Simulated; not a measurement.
# Lattice dynamics of TlSe (Pm-3m)

Task: relax TlSe (Pm-3m), then find its harmonic phonons.

Method: DFT PBEsol, scalar-relativistic, plane waves, PAW; PAW set soft_1.

### Step 1. The starting structure

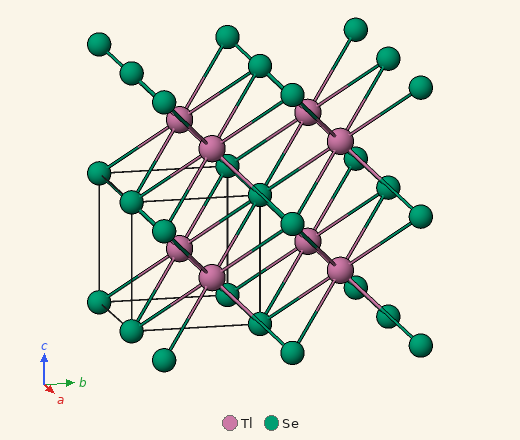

The starting structure, seen slightly off an axis (thallium pink, selenium teal). 2×2×2 cells are drawn. Some periodic images of atoms are drawn too.

Structure file:

```cif
data_structure
_symmetry_space_group_name_H-M 'P 1'
_symmetry_Int_Tables_number 1
_cell_length_a 3.7527
_cell_length_b 3.7527
_cell_length_c 3.7527
_cell_angle_alpha 90.000
_cell_angle_beta 90.000
_cell_angle_gamma 90.000
_cell_volume 52.85
loop_
_atom_site_label
_atom_site_type_symbol
_atom_site_fract_x
_atom_site_fract_y
_atom_site_fract_z
_atom_site_occupancy
Tl1 Tl 0.50000 0.50000 0.50000 1
Se2 Se 0.00000 0.00000 0.00000 1
```

### Step 2. Relaxation

Harmonic phonons are second derivatives at a point where the forces vanish, and they are wanted at zero stress, so atoms and cell are relaxed first.

Input file input.yaml:

```yaml
crystal:
  lattice:
    - [3.752654, 0.0, 0.0]
    - [0.0, 3.752654, 0.0]
    - [0.0, 0.0, 3.752654]
  atoms:
    - { symbol: Tl, position: [0.5, 0.5, 0.5] }
    - { symbol: Se, position: [0.0, 0.0, 0.0] }
kpoints:
  mp_grid: { grid: [12, 12, 12] }
hamiltonian:
  xc: pbesol
  pseudopotentials: { kind: paw, paw: { folder: soft_1 }, xc_functional: pbe }
scf:
  occupations: { method: gaussian, width: 0.1 }
output:
  forces: true
  stress: true
  eigenvalues: true
relax:
  adjacent_minimum: "off"
  f_tol: 0.005
  max_steps: 80
  cell: { stress_tol: 0.05 }
```

Run with:

```bash
$ dft run input.yaml --threads 4 --pin off --max-ram 10240MiB --backend cpu --events-out ev --progress --plain --runs-dir out
```

Numbers of over 12 decimals in the logs are rounded to 6 here.

What it wrote:

```text
Engine: dft, aarch64-unknown-linux-gnu
Pseudopotentials: kind: paw
Pseudopotential: Tl, paw, valence charge 13, recommended cutoff 420 eV (normal), soft_1/Tl.paw
Pseudopotential: Se, paw, valence charge 16, recommended cutoff 420 eV (normal), soft_1/Se.paw
Functional definition: PBEsol
  exchange = pbesol_x
  correlation = pbesol_c
Crystal: 2 atoms, lattice volume = 52.846 Å³
Basis set: ecut = 420 eV, 1021 PW (Γ), exchange–correlation on 54×54×54 points (8 copies of the dense FFT grid, shifted against one another)
Bands: 19, of which v1, the nominal top of the filled ones, is band 15 counted from 1 (14 counted from 0)
Symmetry: 48 space group operations
Space group: Pm-3m (ITA 221), of the structure as read, at distance tolerance 3.8e-5 Å
k-points: 84 of 1728
Non-local potential: Tl, projectors of the file, l = 0: 2, l = 1: 2, l = 2: 2, l = 3: 1
Non-local potential: Se, projectors of the file, l = 0: 2, l = 1: 2, l = 2: 3, l = 3: 1
PAW form: soft (Blöchl's): semilocal exchange-correlation on the pseudo side does not see the compensation charge
PAW frozen core: Tl, regenerated for the run's functional, and the local potential with it (the file was generated under x = pbe(κ = 0.804, μ = 0.219515), c = pbe(β = 0.066725))
PAW frozen core: Se, regenerated for the run's functional, and the local potential with it (the file was generated under x = pbe(κ = 0.804, μ = 0.219515), c = pbe(β = 0.066725))
PAW one-centre angular grid: Tl, 590 points (default); XC on 64 Gauss nodes
PAW one-centre angular grid: Se, 590 points (default); XC on 64 Gauss nodes
Initial density: superposition of atomic densities (chi_scale 0.1, normalization cell, long waves kept (reshape's long-wave potential 0.00 eV rms))
Initial wavefunctions: pseudopotential atomic-orbital guess
Functional: x = pbesol(κ = 0.804, μ = 0.123457), c = pbesol(β = 0.046)
SCF iter   1: F=—  HF=-16722.774528 eV  |F-HF|=—  |Δ(HF+E_count)|=         —  Δρ=4.42e-2  dr2=2.12e0  ethr=3.10e-3  ⟨swp⟩=5.9  Hψ=7635  notcnv=0
preconditioner: auto → Kerker (q_TF=auto, 2.469 Å⁻¹)  [metal: Δε(μ)=0.027 eV  Ē_g=13.629 eV  σ=0.100 eV  W_gap=0.15  n_scr=18 (ndim 8)  ℏωp=22.3 eV  f_vac=0.000  D(μ)=1.67/eV (n_scr^D=18)]
SCF iter   2: F=—  HF=-16722.227881 eV  |F-HF|=—  |Δ(HF+E_count)|=   5.47e-1  Δρ=2.20e-2  dr2=5.02e-1  ethr=3.10e-3  ⟨swp⟩=3.1  Hψ=3828  notcnv=0  defer=11
SCF iter   3: F=—  HF=-16722.035894 eV  |F-HF|=—  |Δ(HF+E_count)|=   1.92e-1  Δρ=5.30e-3  dr2=1.76e-2  ethr=1.73e-3  ⟨swp⟩=3.2  Hψ=3190  notcnv=0  defer=11
SCF iter   4: F=—  HF=-16722.027965 eV  |F-HF|=—  |Δ(HF+E_count)|=   7.93e-3  Δρ=1.74e-3  dr2=9.52e-4  ethr=6.07e-5  ⟨swp⟩=2.0  Hψ=3844  notcnv=0  defer=19
SCF iter   5: F=—  HF=-16722.027945 eV  |F-HF|=—  |Δ(HF+E_count)|=   1.97e-5  Δρ=4.04e-4  dr2=1.24e-4  ethr=3.28e-6  ⟨swp⟩=2.0  Hψ=2968  notcnv=0  defer=19
SCF iter   6: F=—  HF=-16722.027921 eV  |F-HF|=—  |Δ(HF+E_count)|=   2.38e-5  Δρ=1.43e-4  dr2=1.49e-5  ethr=4.28e-7  ⟨swp⟩=2.0  Hψ=1997  notcnv=0  defer=19
SCF iter   7: F=—  HF=-16722.027929 eV  |F-HF|=—  |Δ(HF+E_count)|=   7.60e-6  Δρ=1.87e-5  dr2=1.27e-7  ethr=5.12e-8  ⟨swp⟩=2.0  Hψ=2378  notcnv=0  defer=19
SCF iter   8: F=-16722.027929 eV  HF=-16722.027929 eV  |F-HF|=2.42e-9  |Δ(HF+E_count)|=   2.07e-8  Δρ=3.36e-6  dr2=5.05e-9  ethr=3.45e-10  ⟨swp⟩=5.8  Hψ=7157  notcnv=0
SCF 1 converged in 8 iterations: F = -16722.027929 eV  dr2 = 5.05e-9
  greatest PAW one-centre occupation: 1.000 electrons in one spin orbital (limit 2), on the Se atom at site 1 (counted from 0), in its partial waves of l = 2
relax step   1: F+E_penalty+E_count = -16722.02792905 eV  Δ(F+E_penalty+E_count) = +0.000e0 eV  max|allowed force component| = 5.243e-30 eV/Å  Δτ_max = 0.0000 Å  P = -3.225 GPa  Ω = 52.846 Å³  (8 SCF iters, dr2 threshold 1.00e-7 eV, accepted)
Crystal: 2 atoms, lattice volume = 48.974 Å³
Basis set: ecut = 420 eV, 949 PW (Γ), exchange–correlation on 54×54×54 points (8 copies of the dense FFT grid, shifted against one another)
Initial density: handed on by an earlier stage of this run
Initial wavefunctions: those handed on with the density
iter 1 solved again at ethr=6.03e-6 eV; its pass at ethr=3.10e-3 eV (dr2=1.75e-3 eV) is discarded
SCF iter   1: F=—  HF=-16722.074058 eV  |F-HF|=—  |Δ(HF+E_count)|=         —  Δρ=1.66e-3  dr2=1.76e-3  ethr=6.03e-6  ⟨swp⟩=1.3  Hψ=9208  notcnv=0
preconditioner: auto → Kerker (q_TF=auto, 2.500 Å⁻¹)  [metal: Δε(μ)=0.008 eV  Ē_g=13.377 eV  σ=0.100 eV  W_gap=0.04  n_scr=18 (ndim 8)  ℏωp=23.1 eV  f_vac=0.000  D(μ)=1.87/eV (n_scr^D=18)]
SCF iter   2: F=—  HF=-16722.073671 eV  |F-HF|=—  |Δ(HF+E_count)|=   3.87e-4  Δρ=9.59e-4  dr2=5.02e-4  ethr=6.03e-6  ⟨swp⟩=1.0  Hψ=1598  notcnv=0
SCF iter   3: F=—  HF=-16722.073521 eV  |F-HF|=—  |Δ(HF+E_count)|=   1.50e-4  Δρ=1.77e-4  dr2=1.04e-5  ethr=1.73e-6  ⟨swp⟩=2.0  Hψ=2788  notcnv=0
SCF iter   4: F=—  HF=-16722.073521 eV  |F-HF|=—  |Δ(HF+E_count)|=   2.04e-7  Δρ=8.61e-5  dr2=3.09e-6  ethr=3.60e-8  ⟨swp⟩=2.0  Hψ=2825  notcnv=0
SCF iter   5: F=—  HF=-16722.073522 eV  |F-HF|=—  |Δ(HF+E_count)|=   7.93e-7  Δρ=2.27e-5  dr2=2.24e-7  ethr=1.07e-8  ⟨swp⟩=2.0  Hψ=2156  notcnv=0
SCF iter   6: F=-16722.073522 eV  HF=-16722.073522 eV  |F-HF|=6.39e-9  |Δ(HF+E_count)|=   6.83e-8  Δρ=5.15e-6  dr2=1.74e-8  ethr=6.90e-10  ⟨swp⟩=3.2  Hψ=4444  notcnv=0
SCF 2 converged in 6 iterations: F = -16722.073522 eV  dr2 = 1.74e-8
relax step   2: F+E_penalty+E_count = -16722.07352178 eV  Δ(F+E_penalty+E_count) = -4.559e-2 eV  max|allowed force component| = 6.837e-30 eV/Å  Δτ_max = 0.0000 Å  P = -0.259 GPa  Ω = 48.974 Å³  energy of the carried Pulay correction = +2.795e-4 eV  (6 SCF iters, dr2 threshold 2.00e-7 eV, accepted)
Crystal: 2 atoms, lattice volume = 48.663 Å³
iter 1 solved again at ethr=5.67e-8 eV; its pass at ethr=3.10e-3 eV (dr2=1.64e-5 eV) is discarded
SCF iter   1: F=—  HF=-16722.073741 eV  |F-HF|=—  |Δ(HF+E_count)|=         —  Δρ=1.39e-4  dr2=1.05e-5  ethr=5.67e-8  ⟨swp⟩=2.1  Hψ=8807  notcnv=0
preconditioner: auto → Kerker (q_TF=auto, 2.503 Å⁻¹)  [metal: Δε(μ)=0.016 eV  Ē_g=13.391 eV  σ=0.100 eV  W_gap=0.09  n_scr=18 (ndim 8)  ℏωp=23.2 eV  f_vac=0.000  D(μ)=1.79/eV (n_scr^D=18)]
SCF iter   2: F=—  HF=-16722.073746 eV  |F-HF|=—  |Δ(HF+E_count)|=   4.93e-6  Δρ=8.18e-5  dr2=3.12e-6  ethr=3.63e-8  ⟨swp⟩=1.0  Hψ=1596  notcnv=0
SCF iter   3: F=-16722.073745 eV  HF=-16722.073745 eV  |F-HF|=4.29e-8  |Δ(HF+E_count)|=   8.38e-7  Δρ=1.45e-5  dr2=7.10e-8  ethr=5.78e-10  ⟨swp⟩=3.1  Hψ=6356  notcnv=0
SCF 3 converged in 3 iterations: F = -16722.073745 eV  dr2 = 7.10e-8
relax step   3: F+E_penalty+E_count = -16722.07374502 eV  Δ(F+E_penalty+E_count) = -2.232e-4 eV  max|allowed force component| = 1.367e-29 eV/Å  Δτ_max = 0.0000 Å  P = +0.056 GPa  Ω = 48.663 Å³  energy of the carried Pulay correction = +3.029e-4 eV  (3 SCF iters, dr2 threshold 1.68e-7 eV, accepted)
[...]
relax step   4: F+E_penalty+E_count = -16722.07375023 eV  Δ(F+E_penalty+E_count) = -5.212e-6 eV  max|allowed force component| = 4.733e-30 eV/Å  Δτ_max = 0.0000 Å  P = -0.001 GPa  Ω = 48.718 Å³  energy of the carried Pulay correction = +2.987e-4 eV  (3 SCF iters, dr2 threshold 7.80e-9 eV, accepted)
Basis set: ecut = 420 eV, 949 PW (Γ), exchange–correlation on 50×50×50 points (8 copies of the dense FFT grid, shifted against one another)
Initial wavefunctions: pseudopotential atomic-orbital guess (no wavefunctions were taken with the density)
iter 1 solved again at ethr=4.49e-8 eV; its pass at ethr=3.10e-3 eV (dr2=1.30e-5 eV) is discarded
SCF iter   1: F=—  HF=-16722.073446 eV  |F-HF|=—  |Δ(HF+E_count)|=         —  Δρ=4.74e-5  dr2=1.79e-7  ethr=4.49e-8  ⟨swp⟩=3.0  Hψ=11997  notcnv=0
SCF iter   2: F=—  HF=-16722.073457 eV  |F-HF|=—  |Δ(HF+E_count)|=   1.16e-5  Δρ=2.63e-5  dr2=7.02e-8  ethr=6.18e-10  ⟨swp⟩=2.0  Hψ=2818  notcnv=0
SCF iter   3: F=—  HF=-16722.073457 eV  |F-HF|=—  |Δ(HF+E_count)|=   8.86e-8  Δρ=7.93e-6  dr2=7.68e-9  ethr=2.42e-10  ⟨swp⟩=2.1  Hψ=2405  notcnv=0
SCF iter   4: F=—  HF=-16722.073457 eV  |F-HF|=—  |Δ(HF+E_count)|=   3.72e-9  Δρ=9.49e-7  dr2=2.75e-10  ethr=2.65e-11  ⟨swp⟩=2.0  Hψ=2782  notcnv=0
SCF iter   5: F=—  HF=-16722.073457 eV  |F-HF|=—  |Δ(HF+E_count)|=  4.37e-11  Δρ=2.03e-7  dr2=1.07e-11  ethr=1.00e-12  ⟨swp⟩=3.9  Hψ=7394  notcnv=0
SCF iter   6: F=-16722.073457 eV  HF=-16722.073457 eV  |F-HF|=1.46e-11  |Δ(HF+E_count)|=  1.09e-11  Δρ=2.73e-8  dr2=5.18e-13  ethr=1.00e-12  ⟨swp⟩=5.0  Hψ=6260  notcnv=0
SCF 5 converged in 6 iterations: F = -16722.073457 eV  dr2 = 5.18e-13
relax step   5: F+E_penalty+E_count = -16722.07345735 eV  Δ(F+E_penalty+E_count) = +2.929e-4 eV  max|allowed force component| = 2.275e-29 eV/Å  Δτ_max = 0.0000 Å  P = -0.002 GPa  Ω = 48.718 Å³  stress off target by 1.90e-3 GPa  SCF on the basis re-selected at this cell (its energy is not comparable with the rows above)  (6 SCF iters)
basis re-selected at this cell: Δ(F+E_penalty+E_count) = +2.929e-4 eV, ΔP = -0.001 GPa vs the last step (what re-selecting the basis moved, of the pressure what is left beyond the Pulay correction that the steps carried, after the strain that the cell walked since its last selection, with what the two solves' SCF thresholds leave and, on support functions, any second-order correction that the steps lacked; it is no measure of the basis error at this ecutwfc). The dense FFT grid was sized anew with the basis: this SCF ran on 25×25×25 points, the steps before it on 27×27×27, so part of this shift can come from that change (see relax.cell in the input reference). [rest of the remark cut]
SCF converged after 6 iterations
Free energy (F): -16722.073457 eV
Harris-Foulkes:  -16722.073457 eV  (|F-HF|=1.46e-11)
Internal energy: -16722.064488 eV  (E = F + TS)
E sigma→0 (E₀):  -16722.068973 eV
Entropy (-TS):   -0.008969 eV (-4.485 meV/atom)
Fermi energy:    9.789378 eV
--- Per-component energies (eV) ---
  E_band       = -339.288447
  E_kinetic    = 377.118343
  E_local      = -3237.161435  (includes V_loc(G=0)·N_el)
  E_nonlocal   = -34.457119
  E_hartree    = 1600.191221
  E_xc         = -268.352687
  E_vxc        = -212.955683  (∫ρ·V_xc dr)
  E_paw        = -12125.669967  (= ΣΔE_a)
  E_vpaw       = -432.214592  (= ΣTr[D̂ρ^β])
  E_aug_tail   = -0.000398  (compensation charges beyond the density's cutoff)
  E_ewald      = -3034.779231
  E_core_change = 1.046784  (= ΣΔE_core)
  E_smearing   = -0.008969  (= −TS)
  E_closure    = -0.000000  (closes the sum)
  Σ components = -16722.073457   (vs F -16722.073457, Δ=0.00e0)
--- Forces (eV/Å), atoms counted from 1 ---
  atom   1  Tl     0.00000000     0.00000000    -0.00000000
  atom   2  Se    -0.00000000    -0.00000000     0.00000000
  max |Σ_I F_I| component: 4.50e-29 eV/Å
--- Stress (GPa, compression-positive) ---
       -0.001897       0.000000      -0.000000
        0.000000      -0.001897      -0.000000
       -0.000000      -0.000000      -0.001897
  P = ⅓ Tr σ = -0.0019 GPa (-0.019 kbar)
--- Band table (eV; the first three rows and the last of 84) ---
  k-point 0: bands = [... 11 lower, 5.2957, 8.5898, 8.5898, 8.5898, 15.8969, 15.8969, 18.6209, 18.6209]
  k-point 1: bands = [... 11 lower, 5.0763, 8.6563, 8.6563, 8.6827, 15.9317, 16.0468, 18.2940, 18.3634]
  k-point 2: bands = [... 11 lower, 4.5242, 8.8466, 8.8466, 8.9339, 15.8338, 16.0334, 17.6984, 17.6984]
  k-point 83: bands = [... 11 lower, 7.0118, 7.7296, 7.7296, 7.7296, 10.5550, 10.5550, 10.5550, 25.5418]
--- Relaxed structure (4 steps of the walk, 4 accepted, 1 SCFs on fresh bases) ---
  F+E_penalty+E_count = -16722.07345735 eV   max|allowed force component| = 2.275e-29 eV/Å   (the final SCF, on the basis selected at the relaxed cell)
  cell:  # Å, volume = 48.7177 Å³
    - [3.652264, 0, 0]
    - [0, 3.652264, 0.0]
    - [0, 0.0, 3.652264]
  atoms:
    - { symbol: Tl, position: [0.500000, 0.5, 0.5] }
    - { symbol: Se, position: [0, 0, 0] }
```

It took 7.6 s on 4 threads of Arm Neoverse V1, shared host; peak memory 0.41 GiB; 28 s of CPU time.

Step by step:

```tsv
step	energy less that of the first step (eV)	largest force component (eV/Å)	pressure (GPa)	volume (Å³)
1	0.0000	0.0000	-3.23	52.85
2	-0.0456	0.0000	-0.26	48.97
3	-0.0458	0.0000	0.06	48.66
4	-0.0458	0.0000	0.00	48.72
5*	-0.0455	0.0000	0.00	48.72
```

Relaxation steps marked * repeat the geometry before them on a plane-wave basis chosen anew for their cell, so energy and pressure can jump there.

The run keeps the 48 symmetry operations that it works with, so distortions that break them were not tested.

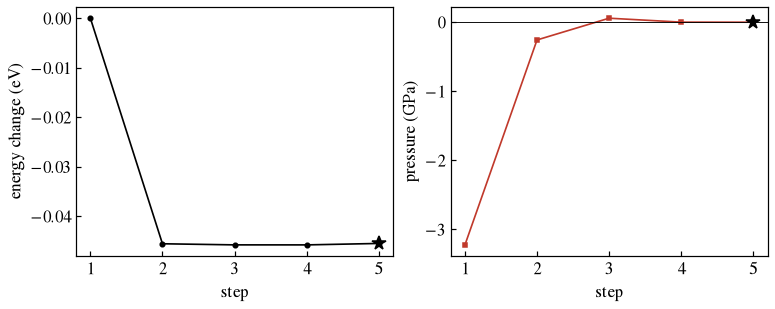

Energy and pressure along the relaxation. Stars mark steps on a basis chosen anew.

```tsv
conventional cell, symmetrised	before	after	change
a (Å)	3.753	3.652	-2.7 %
b (Å)	3.753	3.652	-2.7 %
c (Å)	3.753	3.652	-2.7 %
volume (Å³/atom)	26.42	24.36	-7.8 %
```

The relaxed structure:

```xyz
2
Lattice="3.6523 0.0000 0.0000 0.0000 3.6523 0.0000 0.0000 0.0000 3.6523" Properties=species:S:1:pos:R:3 pbc="T T T"
Tl    1.8261    1.8261    1.8261
Se    0.0000    0.0000    0.0000
```

This step gave:

- pressure: -0.001897 GPa
- volume per atom: 24.36 Å³
- gap on the k-mesh: 0 eV

In this step the volume went from 26.42 to 24.36 Å³/atom.

### Step 3. Tight relaxation

Phonons need a cell at rest on their own settings, so the relaxation is repeated with tight tolerances on forces and stress, using the mesh and the filling of the phonon run that follows.

input.yaml, the sections that differ from step 2:

```yaml
crystal:
  lattice:
    - [3.6522643581, 0.0, 0.0]
    - [0.0, 3.6522643581, 0.0]
    - [0.0, 0.0, 3.6522643581]
  atoms:
    - { symbol: Tl, position: [0.5, 0.5, 0.5] }
    - { symbol: Se, position: [0.0, 0.0, 0.0] }
scf:
  occupations: { method: methfessel_paxton, width: 0.2 }
relax:
  adjacent_minimum: "off"
  f_tol: 0.001
  max_steps: 60
  cell: { stress_tol: 0.01 }
# kpoints, hamiltonian, output: as in step 2
```

What it wrote:

```text
[...]
Crystal: 2 atoms, lattice volume = 48.718 Å³
Basis set: ecut = 420 eV, 949 PW (Γ), exchange–correlation on 50×50×50 points (8 copies of the dense FFT grid, shifted against one another)
Bands: 19, of which v1, the nominal top of the filled ones, is band 15 counted from 1 (14 counted from 0)
Symmetry: 48 space group operations
[...]
k-points: 84 of 1728
[...]
k-point 83: bands = [... 11 lower, 7.0179, 7.7337, 7.7337, 7.7337, 10.5592, 10.5592, 10.5592, 25.5504]
--- Relaxed structure (2 steps of the walk, 2 accepted, 1 SCFs on fresh bases) ---
[...]
cell:  # Å, volume = 48.7018 Å³
    - [3.651868, 0, 0]
    - [0, 3.651868, 0.0]
    - [0, 0.0, 3.651868]
  atoms:
    - { symbol: Tl, position: [0.500000, 0.500000, 0.500000] }
    - { symbol: Se, position: [0, 0, 0] }
[key lines of the parts left out:]
SCF converged after 5 iterations
Free energy (F): -16722.069852 eV
Fermi energy:    9.787211 eV
P = ⅓ Tr σ = 0.0020 GPa (0.020 kbar)
```

Run time: 4.5 s. Hardware: 4 threads; peak memory 0.4 GiB.

Little changed from the start: no atom moved by 0.005 Å and no cell edge by 0.1 %.

This step gave:

```
pressure        : 0.002046 GPa
volume per atom : 24.35 Å³
```

The forces vanish by symmetry and the pressure is 0.002 GPa, within the tolerances set. The cell now holds 24.35 Å³/atom.

### Step 4. Modes at Γ

The zone centre comes first: it holds the modes that light can see, as far as symmetry allows. No field response is asked, since the mesh shows no gap.

input.yaml, the sections that differ from step 3:

```yaml
crystal:
  lattice:
    - [3.6518677249, 0.0, 0.0]
    - [0.0, 3.6518677249, 0.0]
    - [0.0, 0.0, 3.6518677249]
  atoms:
    - { symbol: Tl, position: [0.5, 0.5, 0.5] }
    - { symbol: Se, position: [0.0, 0.0, 0.0] }
output:
  eigenvalues: true
phonons:
  method: dfpt
# kpoints, hamiltonian, scf: as in step 3
# relax: removed
```

What it wrote:

```text
[...]
Crystal: 2 atoms, lattice volume = 48.702 Å³
Basis set: ecut = 420 eV, 949 PW (Γ), exchange–correlation on 50×50×50 points (8 copies of the dense FFT grid, shifted against one another)
Bands: 19, of which v1, the nominal top of the filled ones, is band 15 counted from 1 (14 counted from 0)
Symmetry: 48 space group operations
k-points: 196 of 1728 (irreducible under 8 space group operations, time reversal used)
[...]
SCF iter   1: F=—  HF=-16722.746960 eV  |F-HF|=—  |Δ(HF+E_count)|=         —  Δρ=4.46e-2  dr2=1.88e0  ethr=3.10e-3  ⟨swp⟩=5.5  Hψ=17073  notcnv=0
[...]
SCF iter  11: F=-16722.069852 eV  HF=-16722.069852 eV  |F-HF|=1.09e-11  |Δ(HF+E_count)|=  1.82e-11  S|Δr|=    0.00e0  Δρ=2.89e-8  dr2=4.45e-13  ethr=1.00e-12  ⟨swp⟩=5.1  Hψ=14513  notcnv=0
SCF 1 converged in 11 iterations: F = -16722.069852 eV  dr2 = 4.45e-13
[...]
DFPT response loops at Γ: preconditioner auto → Kerker (q_TF=auto, 2.502 Å⁻¹) (partly filled bands, converged f_vac=0.000); β = 1.00, the filter's whole step (`scf.mixing.beta` (0.50) is not read by the response loops under this deck's `scf.mixing.preconditioner`; to damp them name `kerker` or `kerker_dos`, under which they read `scf.mixing.beta`, and type it under 1.00, their step now; both keys bind the ground state too); Broyden in place of MSR1
SCF converged after 11 iterations
[...]
Free energy (F): -16722.069852 eV
[...]
Internal energy: -16722.067171 eV  (E = F + TS)
E sigma→0 (E₀):  -16722.069182 eV
Entropy (-TS):   -0.002681 eV (-1.341 meV/atom)
Fermi energy:    9.787211 eV
[...]
--- Band table (eV; the first three rows and the last of 196) ---
  k-point 0: bands = [... 11 lower, 5.3015, 8.5938, 8.5938, 8.5938, 15.9018, 15.9018, 18.6285, 18.6285]
  k-point 1: bands = [... 11 lower, 5.0817, 8.6604, 8.6604, 8.6870, 15.9366, 16.0520, 18.3014, 18.3709]
  k-point 2: bands = [... 11 lower, 4.5291, 8.8507, 8.8507, 8.9387, 15.8401, 16.0382, 17.7053, 17.7053]
  k-point 195: bands = [... 11 lower, 7.0179, 7.7337, 7.7337, 7.7337, 10.5592, 10.5592, 10.5592, 25.5504]
--- Phonons (Γ-DFPT): 2 representative perturbations + reference, on 196 of 1728 k-points (Σ response iterations 6) ---
  k mesh reduced under 8 symmetry operations, with k and −k counted as one. Each operation leaves every solved perturbation unchanged. A smaller set is not used because it would not reduce the number of displacements times k-points to solve
  ASR residual: 1.942e-5 → 0.000e0 eV/Å²; symmetrization residual: 1.361e-5 eV/Å²
  ASR residual per site (eV/Å²): 6.83e-6 1.94e-5
  Γ frequencies (cm⁻¹): 0.00 0.00 0.00 48.01 48.01 48.01
  non-analytic LO–TO correction: not included (Born effective charges unavailable; polar crystals: no LO–TO splitting at Γ)
```

It took 16 s on 4 threads; peak memory 0.79 GiB; 60 s of CPU time.

This step gave:

```
sum-rule residual before enforcement                    : 1.94e-5 eV/Å²
point group                                             : m-3m
highest optical mode at the zone centre (no LO-TO term) : 48.01 cm⁻¹
lowest optical zone-centre mode                         : 48.01 cm⁻¹
```

Patterns of degenerate modes are one choice out of their space. Modes at Γ, with each element's share of the kinetic energy:

```tsv
mode	frequency (cm⁻¹)	symmetry	Tl %	Se %
1	0.0	acoustic	72	28
2	0.0	acoustic	72	28
3	0.0	acoustic	72	28
4	48.0	T1u	28	72
5	48.0	T1u	28	72
6	48.0	T1u	28	72
```

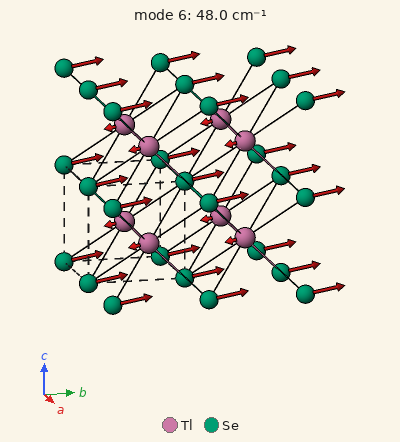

Displacement patterns of mode 6 at Γ; arrows are exaggerated. 2×2×2 cells are drawn. Some periodic images of atoms are drawn too.

Before it was imposed, the acoustic sum rule was missed by 1.9e-5 eV/Å². Small misses are needed for a sound result but don't prove that mesh and cutoff are converged. The lowest optical mode is real, 48.0 cm⁻¹.

(Continued in part 2 of 2.)

[Logs are printed without paths, hosts, clocks, repeated set-up lines and the standing remarks that a program may print on its own settings, such as how far it seeks lower states.]

[Hosts, paths, dates, database ids (printed as entryN), source tags and the programs' standing remarks are cut or masked in the printed files.]
